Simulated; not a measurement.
System: Y7Pt3.

Space group Cmc2_1; the calculation finds a residual pressure of about −3 GPa at this fixed cell. The cell comes from a database of computed structures, not from a measurement.

```
Y Pt
1.0
     9.96098    0.00000    0.00000
     0.00000  -17.21524    0.00000
     0.00000    0.00000   -6.30899
Y Pt
28 12
Direct
  0.00000 0.33340 0.94993
  0.50000 0.83340 0.94993
  0.00000 0.66660 0.44993
  0.50000 0.16660 0.44993
  0.00000 0.12790 0.75456
  0.50000 0.62790 0.75456
  0.19166 0.93610 0.75484
  0.69166 0.43610 0.75484
  0.30834 0.43610 0.75484
  0.80834 0.93610 0.75484
  0.00000 0.87210 0.25456
  0.50000 0.37210 0.25456
  0.30834 0.56390 0.25484
  0.80834 0.06390 0.25484
  0.19166 0.06390 0.25484
  0.69166 0.56390 0.25484
  0.00000 0.53922 0.94207
  0.50000 0.03922 0.94207
  0.30843 0.23052 0.94186
  0.80843 0.73052 0.94186
  0.19157 0.73052 0.94186
  0.69157 0.23052 0.94186
  0.00000 0.46078 0.44207
  0.50000 0.96078 0.44207
  0.19157 0.26948 0.44186
  0.69157 0.76948 0.44186
  0.30843 0.76948 0.44186
  0.80843 0.26948 0.44186
  0.00000 0.81059 0.68431
  0.50000 0.31059 0.68431
  0.21594 0.59475 0.68437
  0.71594 0.09475 0.68437
  0.28406 0.09475 0.68437
  0.78406 0.59475 0.68437
  0.00000 0.18941 0.18431
  0.50000 0.68941 0.18431
  0.28406 0.90525 0.18437
  0.78406 0.40525 0.18437
  0.21594 0.40525 0.18437
  0.71594 0.90525 0.18437
```

Computed with DFT PBEsol, scalar-relativistic, plane waves, PAW.

Question: What will a map of ρ − Σ ρ(atoms) show?

Answer: Pt–Y (2.86 Å): Δρ is +0.06 e/Å³ at the midpoint.
- Y–Y (3.43 Å): Δρ is −0.012 e/Å³ at the midpoint.
- Over the whole cell, outside the masked cores, the largest gain, 0.07 e/Å³, lies 1.3 Å from a platinum nucleus and 1.6 Å from an yttrium one, and the largest loss lies at the edge of the masked core of Pt.
- The rearranged charge, half the integral of |Δρ|, is about 0.24 e an atom.
- Bader charges: Y +0.96 to +1.22 and Pt −2.55 e. Among metals such charges hang on how the charge between the atoms is shared out.

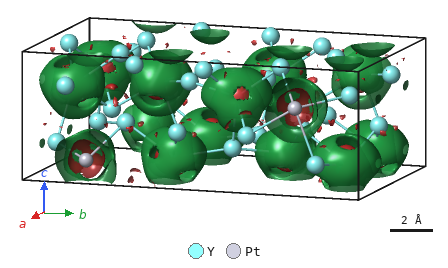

Computed deformation density: green surfaces at +0.03 and red ones at −0.03 e/Å³, in the conventional cell seen slightly off an axis (the regions close to the nuclei are left out).

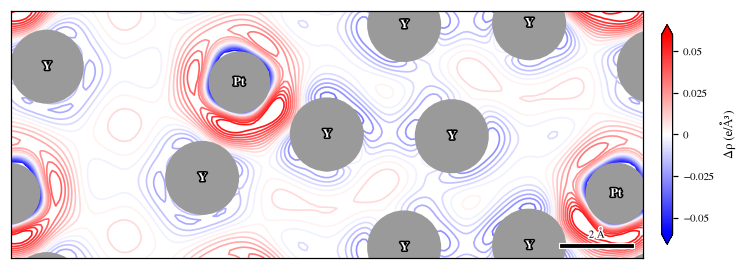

Computed deformation density: a map on the (100) plane of the conventional cell, with grey discs over the atomic cores.

Cores are masked to 1.0 Å (Y) and 0.9 Å (Pt).

In a PAW calculation such maps are meaningful between the atoms, not at the nuclei.

Run time: the run behind this (20 atoms in its input) took 3.7 min of wall time on 4 threads of Arm Neoverse N1, with a peak memory of 2.9 GiB. The command was `dft run input.yaml --threads 4 --pin off --max-ram 8192MiB --backend cpu --events-out ev --progress --plain --runs-dir out`. The host was shared with other jobs. The program was a development build.
